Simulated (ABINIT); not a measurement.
# SnS2 (P6_3mc): G0W0 with ABINIT, start to end, part 2 of 3

Wanted: ground state, empty states, screening and self-energy for SnS2 (P6_3mc).

ABINIT 10.8.3; LDA and many-body steps on it, plane waves. Known limits of the many-body steps: not at the basis limit; no spin-orbit coupling; coarse k mesh.

So far. Step 2 (Ground state): The gap is indirect, with the least direct gap 0.21 eV higher.

## 3. Bands along the symmetry lines

Level of this step: DFT, LDA, plane waves, norm-conserving pseudopotentials (ABINIT).

The cheap functional maps the bands first; the places of the edges decide which points the dearer methods must see.

run.abi reads:

```
acell 3*1.0 Angstrom
rprim 
  3.675846880480 -0.000000000020 0.000000000000
  -1.837923440222 3.183376778928 0.000000000000
  0.000000000000 0.000000000000 12.338948620000
ntypat 2
znucl 50 16
natom 6
typat 1 1 2 2 2 2
xred 
  0.333333333333 0.666666666667 0.625000000000
  0.666666666667 0.333333333333 0.125000000000
  0.666666666667 0.333333333333 0.743404120000
  0.333333333333 0.666666666667 0.243404120000
  0.000000000000 0.000000000000 0.006587810000
  0.000000000000 0.000000000000 0.506587810000
pp_dirpath "pseudos"
pseudos "Sn.upf, S.upf"
ecut 38
iscf -2
irdden 1
kptopt 0
nkpt 39
kpt 
  0.00000000 0.00000000 0.00000000
  0.12500000 0.00000000 0.00000000
  0.25000000 0.00000000 0.00000000
  0.37500000 0.00000000 0.00000000
  0.50000000 0.00000000 0.00000000
  0.45833333 0.08333333 0.00000000
  0.41666666 0.16666666 0.00000000
  0.37500000 0.25000000 0.00000000
  0.33333333 0.33333333 0.00000000
  0.25000000 0.25000000 0.00000000
  0.16666666 0.16666666 0.00000000
  0.08333333 0.08333333 0.00000000
  0.00000000 0.00000000 0.00000000
  0.00000000 0.00000000 0.12500000
  0.00000000 0.00000000 0.25000000
  0.00000000 0.00000000 0.37500000
  0.00000000 0.00000000 0.50000000
  0.12500000 0.00000000 0.50000000
  0.25000000 0.00000000 0.50000000
  0.37500000 0.00000000 0.50000000
  0.50000000 0.00000000 0.50000000
  0.45833333 0.08333333 0.50000000
  0.41666666 0.16666666 0.50000000
  0.37500000 0.25000000 0.50000000
  0.33333333 0.33333333 0.50000000
  0.25000000 0.25000000 0.50000000
  0.16666666 0.16666666 0.50000000
  0.08333333 0.08333333 0.50000000
  0.00000000 0.00000000 0.50000000
  0.50000000 0.00000000 0.50000000
  0.50000000 0.00000000 0.37500000
  0.50000000 0.00000000 0.25000000
  0.50000000 0.00000000 0.12500000
  0.50000000 0.00000000 0.00000000
  0.33333333 0.33333333 0.50000000
  0.33333333 0.33333333 0.37500000
  0.33333333 0.33333333 0.25000000
  0.33333333 0.33333333 0.12500000
  0.33333333 0.33333333 0.00000000
istwfk *1
nband 46
nbdbuf 7
tolwfr 1e-07
nstep 50
prtwf 0
prtvol 0
indata_prefix "in"
outdata_prefix "out"
tmpdata_prefix "tmp"
```

Command:

```sh
$ OMP_NUM_THREADS=1 mpirun -n 4 abinit run.abi > log
```

Numbers of over 12 decimals in the logs are rounded to 6 here.

What it wrote:

```text
.Version 10.8.3 of ABINIT. v10.8.2 released Aug 2026.

 Symmetries : space group P6_3 m c (#186); Bravais hP (primitive hexag.)
[... echo of the input left out ...]
== DATASET  1 ==================================================================
-   mpi_nproc: 4, omp_nthreads: 1 (-1 if OMP is not activated)

--- !DatasetInfo
iteration_state: {dtset: 1, }
dimensions: {natom: 6, nkpt: 39, mband: 46, nsppol: 1, nspinor: 1, nspden: 1, mpw: 11033, }
cutoff_energies: {ecut:  38.0, pawecutdg:  -1.0, }
electrons: {nelect:   6.80000000E+01, charge:   0.00000000E+00, occopt:   1.00000000E+00, tsmear:   1.00000000E-02, }

 Real(R)+Recip(G) space primitive vectors, cartesian coordinates (Bohr,Bohr^-1):
 R(1)=  6.9463439  0.0000000  0.0000000  G(1)=  0.1439606  0.0831157  0.0000000
 R(2)= -3.4731719  6.0157103  0.0000000  G(2)=  0.0000000  0.1662314  0.0000000
 R(3)=  0.0000000  0.0000000 23.3172336  G(3)=  0.0000000  0.0000000  0.0428867
 Unit cell volume ucvol=  9.7436172E+02 bohr^3
 Angles (23,13,12)=  9.00000000E+01  9.00000000E+01  1.20000000E+02 degrees

 getcut: wavevector=  0.0000  0.0000  0.0000  ngfft=  40  40 135
         ecut(hartree)=     38.000   => boxcut(ratio)=   2.07096

--- Pseudopotential description ------------------------------------------------
- Sn Generated using ONCVPSP code by D. R. Hamann
- 50.00000  22.00000  180309                  znucl, zion, pspdat
12 -1012 2 -1 1608                            pspcod,pspxc,lmax,lloc,mmax
     nproj     2     2     2
  pspatm : epsatm=   27.51067946
         --- l  ekb(1:nproj) -->
             0    9.730369   -0.593632
             1    3.965824   -0.290188
             2   -2.469055   -0.630375
 pspatm: atomic psp has been read  and splines computed

- S Generated using ONCVPSP code by D. R. Hamann
- 16.00000   6.00000  180309                  znucl, zion, pspdat
12 -1012 2 -1 1132                            pspcod,pspxc,lmax,lloc,mmax
     nproj     2     2     2
  pspatm : epsatm=    8.64647033
         --- l  ekb(1:nproj) -->
[...]
pspatm: atomic psp has been read  and splines computed

--------------------------------------------------------------------------------

================================================================================
 prteigrs : about to open file out_EIG
 Non-SCF case, kpt    1 (  0.00000  0.00000  0.00000), residuals and eigenvalues=
  3.67E-08  3.50E-08  3.65E-08  7.57E-08  3.36E-08  4.59E-08  4.00E-08  8.48E-09
  3.57E-08  4.53E-08  3.24E-08  4.31E-08  4.28E-08  4.92E-08  4.08E-08  8.29E-08
  2.16E-08  2.72E-08  8.18E-08  2.40E-08  2.21E-08  2.08E-08  8.79E-08  3.21E-08
[...]
9.02E-08  5.70E-08  1.82E-04  1.91E-04  1.12E-04  1.45E-04
 -4.5819E+00 -4.5819E+00 -2.9614E+00 -2.9614E+00 -2.9614E+00 -2.9614E+00
 -2.9613E+00 -2.9613E+00 -6.2512E-01 -6.2512E-01 -6.2512E-01 -6.2512E-01
[...]
3.9482E-01  4.0684E-01  4.5379E-01  4.5821E-01
[...]
Non-SCF case, kpt   38 (  0.33333  0.33333  0.12500), residuals and eigenvalues=
[...]
Non-SCF case, kpt   39 (  0.33333  0.33333  0.00000), residuals and eigenvalues=
[...]
--- !ResultsGS
iteration_state: {dtset: 1, }
comment   : Summary of ground state results
lattice_vectors:
- [  6.9463439,  -0.0000000,   0.0000000, ]
- [ -3.4731719,   6.0157103,   0.0000000, ]
- [  0.0000000,   0.0000000,  23.3172336, ]
lattice_lengths: [   6.94634,    6.94634,   23.31723, ]
lattice_angles: [ 90.000,  90.000, 120.000, ] # degrees, (23, 13, 12)
lattice_volume:   9.7436172E+02
convergence: {deltae:  0.000E+00, res2:  0.000E+00, residm:  9.982E-08, diffor:  0.000E+00, }
etotal    :  -4.87286816E+02
entropy   :   0.00000000E+00
fermie    :   1.37143608E-01
cartesian_stress_tensor: null
pressure_GPa: null
xred      :
- [  3.3333E-01,   6.6667E-01,   6.2500E-01, Sn]
- [  6.6667E-01,   3.3333E-01,   1.2500E-01, Sn]
- [  6.6667E-01,   3.3333E-01,   7.4340E-01,  S]
- [  3.3333E-01,   6.6667E-01,   2.4340E-01,  S]
- [  1.8504E-17,   1.1102E-16,   6.5878E-03,  S]
- [  1.8504E-17,   1.1102E-16,   5.0659E-01,  S]
cartesian_forces: null
force_length_stats: {min: null, max: null, mean: null, }

 Integrated electronic density in atomic spheres:
 ------------------------------------------------
 Atom  Sphere_radius  Integrated_density
[...]
================================================================================

 ----iterations are completed or convergence reached----

 Mean square residual over all n,k,spin=   50.816E-09; max=  99.816E-09
 reduced coordinates (array xred) for    6 atoms
[...]
0.000000000000      0.000000000000      0.006587810000
       0.000000000000      0.000000000000      0.506587810000

 cartesian coordinates (angstrom) at end:
[...]
5     -0.000000     0.000000     0.081287
    6     -0.000000     0.000000     6.250761
 length scales=  1.889726125908  1.889726125908  1.889726125908 bohr
              =  1.000000000000  1.000000000000  1.000000000000 angstroms
 prteigrs : about to open file out_EIG
 Eigenvalues (hartree) for nkpt=  39  k points:
 kpt#   1, nband= 46, wtk=  1.00000, kpt=  0.0000  0.0000  0.0000 (reduced coord)
[...]
kpt#   2, nband= 46, wtk=  1.00000, kpt=  0.1250  0.0000  0.0000 (reduced coord)
[...]
kpt#   3, nband= 46, wtk=  1.00000, kpt=  0.2500  0.0000  0.0000 (reduced coord)
[...]
kpt#  38, nband= 46, wtk=  1.00000, kpt=  0.3333  0.3333  0.1250 (reduced coord)
[...]
0.41061    0.41061    0.43630    0.43632    0.46034    0.47967
 kpt#  39, nband= 46, wtk=  1.00000, kpt=  0.3333  0.3333  0.0000 (reduced coord)
[...]
-0.00298    0.00129    0.00129    0.00879    0.01987    0.01987    0.09905    0.11086
   0.11086    0.12547    0.23269    0.23269    0.33828    0.35356    0.35356    0.38819
   0.41098    0.41098    0.43512    0.43514    0.45873    0.48114

== END DATASET(S) ==============================================================
================================================================================

 -outvars: echo values of variables after computation  --------
            nband          46
             nkpt          39
          spgroup         186
 [... the other variables as echoed above ...]

 Calculation completed.
```

Wall time 91 s (4 MPI ranks of Arm Neoverse V1, shared host); peak memory 0.64 GiB; 6 min of CPU time.

This step gave:

* gap: 1.226 eV
* k of the valence top: 0.1667, 0.1667, 0
* k of the conduction bottom: 0.5, 0, 0
* least direct gap: 1.436 eV

The gap is 1.226 eV, as in the run before at this level.

The electronic bands at the labelled points (eV, zero at the top of the highest filled band):

| point | band 31 | band 32 | band 33 | band 34 | band 35 | band 36 | band 37 | band 38 |
| --- | --- | --- | --- | --- | --- | --- | --- | --- |
| Γ | -0.21 | -0.14 | -0.14 | -0.05 | 1.76 | 2.78 | 3.52 | 3.60 |
| M | -0.72 | -0.42 | -0.29 | -0.21 | 1.23 | 1.53 | 4.41 | 4.70 |
| K | -1.04 | -0.72 | -0.72 | -0.32 | 2.60 | 2.60 | 5.47 | 5.89 |
| Γ | -0.21 | -0.14 | -0.14 | -0.05 | 1.76 | 2.78 | 3.52 | 3.60 |
| A | -0.17 | -0.17 | -0.17 | -0.17 | 2.37 | 2.37 | 3.56 | 3.56 |
| L | -0.60 | -0.60 | -0.31 | -0.31 | 1.45 | 1.45 | 4.51 | 4.51 |
| H | -0.68 | -0.68 | -0.67 | -0.67 | 2.53 | 2.53 | 6.02 | 6.02 |
| A | -0.17 | -0.17 | -0.17 | -0.17 | 2.37 | 2.37 | 3.56 | 3.56 |
| jump to L | -0.60 | -0.60 | -0.31 | -0.31 | 1.45 | 1.45 | 4.51 | 4.51 |
| M | -0.72 | -0.42 | -0.29 | -0.21 | 1.23 | 1.53 | 4.41 | 4.70 |
| jump to H | -0.68 | -0.68 | -0.67 | -0.67 | 2.53 | 2.53 | 6.02 | 6.02 |
| K | -1.04 | -0.72 | -0.72 | -0.32 | 2.60 | 2.60 | 5.47 | 5.89 |

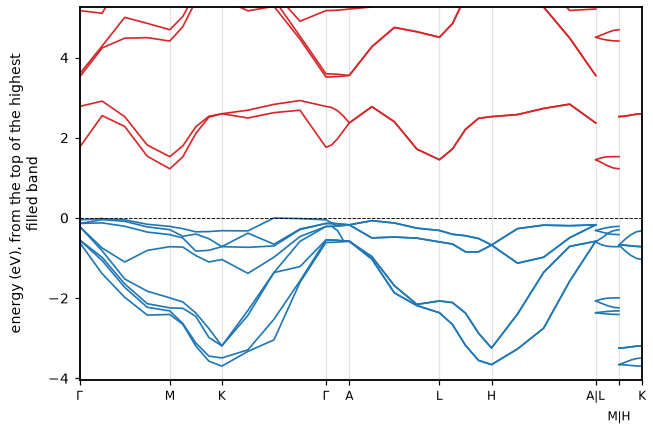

Electronic bands along the path; lines of filled and empty bands in two colours.

## 4. Empty states on the mesh, 3×3×1 mesh, 254 bands

The sums over transitions need many empty states on a uniform mesh; this step solves for them.

run.abi reads:

```
acell 3*1.0 Angstrom
rprim 
  3.675846880480 -0.000000000020 0.000000000000
  -1.837923440222 3.183376778928 0.000000000000
  0.000000000000 0.000000000000 12.338948620000
ntypat 2
znucl 50 16
natom 6
typat 1 1 2 2 2 2
xred 
  0.333333333333 0.666666666667 0.625000000000
  0.666666666667 0.333333333333 0.125000000000
  0.666666666667 0.333333333333 0.743404120000
  0.333333333333 0.666666666667 0.243404120000
  0.000000000000 0.000000000000 0.006587810000
  0.000000000000 0.000000000000 0.506587810000
pp_dirpath "pseudos"
pseudos "Sn.upf, S.upf"
ecut 38
ngkpt 3 3 1
nshiftk 1
shiftk 0 0 0
kptopt 1
chksymbreak 0
iscf -2
irdden 1
istwfk *1
nband 254
nbdbuf 22
tolwfr 1e-09
nstep 60
prtvol 0
indata_prefix "in"
outdata_prefix "out"
tmpdata_prefix "tmp"
```

Command:

```sh
$ OMP_NUM_THREADS=1 mpirun -n 3 abinit run.abi > log
```

What it wrote:

```text
.Version 10.8.3 of ABINIT. v10.8.2 released Aug 2026.

 Symmetries : space group P6_3 m c (#186); Bravais hP (primitive hexag.)
[... echo of the input left out ...]
== DATASET  1 ==================================================================
-   mpi_nproc: 3, omp_nthreads: 1 (-1 if OMP is not activated)

--- !DatasetInfo
iteration_state: {dtset: 1, }
dimensions: {natom: 6, nkpt: 3, mband: 254, nsppol: 1, nspinor: 1, nspden: 1, mpw: 11033, }
cutoff_energies: {ecut:  38.0, pawecutdg:  -1.0, }
electrons: {nelect:   6.80000000E+01, charge:   0.00000000E+00, occopt:   1.00000000E+00, tsmear:   1.00000000E-02, }

 Real(R)+Recip(G) space primitive vectors, cartesian coordinates (Bohr,Bohr^-1):
 R(1)=  6.9463439  0.0000000  0.0000000  G(1)=  0.1439606  0.0831157  0.0000000
 R(2)= -3.4731719  6.0157103  0.0000000  G(2)=  0.0000000  0.1662314  0.0000000
 R(3)=  0.0000000  0.0000000 23.3172336  G(3)=  0.0000000  0.0000000  0.0428867
 Unit cell volume ucvol=  9.7436172E+02 bohr^3
 Angles (23,13,12)=  9.00000000E+01  9.00000000E+01  1.20000000E+02 degrees

 getcut: wavevector=  0.0000  0.0000  0.0000  ngfft=  40  40 135
         ecut(hartree)=     38.000   => boxcut(ratio)=   2.07096

--- Pseudopotential description ------------------------------------------------
- Sn Generated using ONCVPSP code by D. R. Hamann
- 50.00000  22.00000  180309                  znucl, zion, pspdat
12 -1012 2 -1 1608                            pspcod,pspxc,lmax,lloc,mmax
     nproj     2     2     2
  pspatm : epsatm=   27.51067946
         --- l  ekb(1:nproj) -->
             0    9.730369   -0.593632
             1    3.965824   -0.290188
             2   -2.469055   -0.630375
 pspatm: atomic psp has been read  and splines computed

- S Generated using ONCVPSP code by D. R. Hamann
- 16.00000   6.00000  180309                  znucl, zion, pspdat
12 -1012 2 -1 1132                            pspcod,pspxc,lmax,lloc,mmax
     nproj     2     2     2
  pspatm : epsatm=    8.64647033
         --- l  ekb(1:nproj) -->
[...]
pspatm: atomic psp has been read  and splines computed

--------------------------------------------------------------------------------

================================================================================
 prteigrs : about to open file out_EIG
 Non-SCF case, kpt    1 (  0.00000  0.00000  0.00000), residuals and eigenvalues=
  2.69E-10  2.40E-10  2.65E-10  2.28E-10  2.28E-10  3.08E-10  3.15E-10  3.17E-10
  9.33E-11  8.77E-11  7.17E-11  1.13E-10  7.86E-11  8.27E-11  1.21E-10  1.27E-10
  1.19E-10  1.10E-10  1.09E-10  1.22E-10  1.27E-10  1.12E-10  1.74E-10  1.66E-10
[...]
5.40E-06  3.04E-05  3.75E-05  3.20E-04  5.24E-04  1.94E-04
 -4.5819E+00 -4.5819E+00 -2.9614E+00 -2.9614E+00 -2.9614E+00 -2.9614E+00
 -2.9613E+00 -2.9613E+00 -6.2512E-01 -6.2512E-01 -6.2512E-01 -6.2512E-01
[...]
2.5749E+00  2.5990E+00  2.5990E+00  2.6256E+00  2.6299E+00  2.6313E+00
  2.6427E+00  2.6513E+00
 prteigrs : prtvol=0 or 1, do not print more k-points.

--- !ResultsGS
iteration_state: {dtset: 1, }
comment   : Summary of ground state results
lattice_vectors:
- [  6.9463439,  -0.0000000,   0.0000000, ]
- [ -3.4731719,   6.0157103,   0.0000000, ]
- [  0.0000000,   0.0000000,  23.3172336, ]
lattice_lengths: [   6.94634,    6.94634,   23.31723, ]
lattice_angles: [ 90.000,  90.000, 120.000, ] # degrees, (23, 13, 12)
lattice_volume:   9.7436172E+02
convergence: {deltae:  0.000E+00, res2:  0.000E+00, residm:  9.983E-10, diffor:  0.000E+00, }
etotal    :  -4.87286816E+02
entropy   :   0.00000000E+00
fermie    :   1.37143608E-01
cartesian_stress_tensor: null
pressure_GPa: null
xred      :
- [  3.3333E-01,   6.6667E-01,   6.2500E-01, Sn]
- [  6.6667E-01,   3.3333E-01,   1.2500E-01, Sn]
- [  6.6667E-01,   3.3333E-01,   7.4340E-01,  S]
- [  3.3333E-01,   6.6667E-01,   2.4340E-01,  S]
- [  1.8504E-17,   1.1102E-16,   6.5878E-03,  S]
- [  1.8504E-17,   1.1102E-16,   5.0659E-01,  S]
cartesian_forces: null
force_length_stats: {min: null, max: null, mean: null, }

 Integrated electronic density in atomic spheres:
 ------------------------------------------------
 Atom  Sphere_radius  Integrated_density
[...]
================================================================================

 ----iterations are completed or convergence reached----

 Mean square residual over all n,k,spin=   36.143E-11; max=  99.832E-11
 reduced coordinates (array xred) for    6 atoms
[...]
0.000000000000      0.000000000000      0.006587810000
       0.000000000000      0.000000000000      0.506587810000

 cartesian coordinates (angstrom) at end:
    1      1.2e-11     2.122251     7.711843
    2      1.837923     1.061126     1.542369
    3      1.837923     1.061126     9.172825
    4      1.2e-11     2.122251     3.003351
    5     -0.000000     0.000000     0.081287
    6     -0.000000     0.000000     6.250761
 length scales=  1.889726125908  1.889726125908  1.889726125908 bohr
              =  1.000000000000  1.000000000000  1.000000000000 angstroms
 prteigrs : about to open file out_EIG
 Eigenvalues (hartree) for nkpt=   3  k points:
 kpt#   1, nband=254, wtk=  0.11111, kpt=  0.0000  0.0000  0.0000 (reduced coord)
[...]
2.45430    2.46559    2.46778    2.46778    2.49615    2.49615    2.50085    2.50085
   2.50314    2.52451    2.52451    2.57108    2.57108    2.57487    2.57487    2.59900
   2.59901    2.62561    2.62994    2.63128    2.64266    2.65125
 prteigrs : prtvol=0 or 1, do not print more k-points.

== END DATASET(S) ==============================================================
================================================================================

 -outvars: echo values of variables after computation  --------
            nband         254
             nkpt           3
          spgroup         186
 [... the other variables as echoed above ...]

 Calculation completed.
```

The job ended after 2.5 min (3 MPI ranks; peak memory 0.42 GiB).

This step gave:

* gap: 1.805 eV
* k of the valence top: 0, 0, 0
* k of the conduction bottom: 0.3333, 0, 0
* least direct gap: 1.810 eV
* k points computed: 3
* lowest point of the top converged band, above the valence top: 62.5944 eV

On this mesh the gap is 1.805 eV. The earlier step found 1.226 eV, so this mesh misses an edge.

## 5. Screening, 3×3×1 mesh, 232 bands, screening to 106.1 eV

The RPA dielectric matrix is built and inverted for each q.

This step: RPA screening on LDA, plane waves, norm-conserving pseudopotentials.

run.abi: that of step 4 with these lines changed.

```diff
@@ -24,10 +24,11 @@
 chksymbreak 0
-iscf -2
-irdden 1
 istwfk *1
-nband 254
-nbdbuf 22
-tolwfr 1e-09
-nstep 60
-prtvol 0
+occopt 1
+irdwfk 1
+optdriver 3
+nband 232
+ecuteps 3.9
+inclvkb 2
+awtr 1
+symchi 1
 indata_prefix "in"
```

Command:

```sh
$ OMP_NUM_THREADS=1 mpirun -n 4 abinit run.abi > log
```

What it wrote:

```text
.Version 10.8.3 of ABINIT. v10.8.2 released Aug 2026.

 Symmetries : space group P6_3 m c (#186); Bravais hP (primitive hexag.)
[... echo of the input left out ...]
== DATASET  1 ==================================================================
-   mpi_nproc: 4, omp_nthreads: 1 (-1 if OMP is not activated)

--- !DatasetInfo
iteration_state: {dtset: 1, }
dimensions: {natom: 6, nkpt: 3, mband: 232, nsppol: 1, nspinor: 1, nspden: 1, mpw: 11033, }
cutoff_energies: {ecut:  38.0, pawecutdg:  -1.0, }
electrons: {nelect:   6.80000000E+01, charge:   0.00000000E+00, occopt:   1.00000000E+00, tsmear:   1.00000000E-02, }

 SCREENING: Calculation of the susceptibility and dielectric matrices

 Based on a program developped by R.W. Godby, V. Olevano, G. Onida, and L. Reining.
 Incorporated in ABINIT by V. Olevano, G.-M. Rignanese, and M. Torrent.
.Using double precision arithmetic ; gwpc =  8

[... cell and pseudopotentials left out ...]
--------------------------------------------------------------------------------

 ==== K-mesh for the wavefunctions ====
 Number of points in the irreducible wedge :     3
[... list of points left out ...]
 Together with 12 symmetry operations and time-reversal symmetry
 yields     9 points in the full Brillouin Zone.

 ==== Q-mesh for the screening function ====
 Number of points in the irreducible wedge :     3
[... list of points left out ...]
 Together with 12 symmetry operations and time-reversal symmetry
 yields     9 points in the full Brillouin Zone.

 setmesh: FFT mesh size selected  =    24x   24x   90
          total number of points  =        51840

 vcoul_init : cutoff-mode = AUXILIARY_FUNCTION
 q-points for optical limit:   1
     1)      0.000010    0.000020    0.000030

- screening: taking advantage of time-reversal symmetry
- Maximum band index for partially occupied states nbvw = 34
- Remaining bands to be divided among processors   nbcw = 198
- Number of bands treated by each node ~49

 Number of electrons calculated from density =   68.0000; Expected =   68.0000
 average of density, n =  0.069789
 r_s =    1.5067
 omega_plasma =   25.4830 [eV]

 calculating chi0 at frequencies [eV] :
  1    0.000000E+00    0.000000E+00
  2    0.000000E+00    2.548296E+01

--------------------------------------------------------------------------------
  q-point number  1        q = ( 0.000000, 0.000000, 0.000000) [r.l.u.]
--------------------------------------------------------------------------------
[... chi0 elements left out ...]
 For q-point:  0.000010 0.000020 0.000030
  dielectric constant =  13.2764
  dielectric constant without local fields =  14.9259

  Average fulfillment of the sum rule on Im[epsilon] for q-point    1 :     66.51  [%]
[... wings left out ...]
  q-point number  2        q = ( 0.333333, 0.000000, 0.000000) [r.l.u.]
--------------------------------------------------------------------------------
[... chi0 elements left out ...]
  Average fulfillment of the sum rule on Im[epsilon] for q-point    2 :     64.91  [%]

 [... 1 further q-points ...]
```

It took 78 s on 4 MPI ranks; peak memory 1.5 GiB.

This step gave:

```yaml
eps_infinity_with_local_fields_on_this_mesh_along_the_program_s_q_direction: 13.28
the_same_without_local_fields: 14.93
plasma_frequency: 25.48 eV
plane_waves_in_the_screening_matrix: 339
```

Local fields lower ε∞ by 11 %. On a Γ-centred mesh this coarse the value itself is usually too large, while a short band sum pulls it down.

(Part 2 of 3 ends here.)

[Paths, hosts, dates, memory and timing lines, banners, echoed tables and standing remarks are left out of the program output.]

[Logs are printed without paths, hosts, clocks, repeated set-up lines and the standing remarks that a program may print on its own settings, such as how far it seeks lower states.]

[Runs of the session that timed out or met a known fault of the program may be left out.]

[Hosts, paths, dates, database ids (printed as entryN), source tags and the programs' standing remarks are cut or masked in the printed files.]

[G0W0 gaps are taken among the corrected bands and points alone; a level outside them can change the order at an edge.]

[Where the unnamed code stands beside ABINIT at settings called matched, ABINIT's density can come from a denser mesh and the files from another edition; pairs whose starting gaps differed by over 0.03 eV were left out, so agreement reads better than it is.]
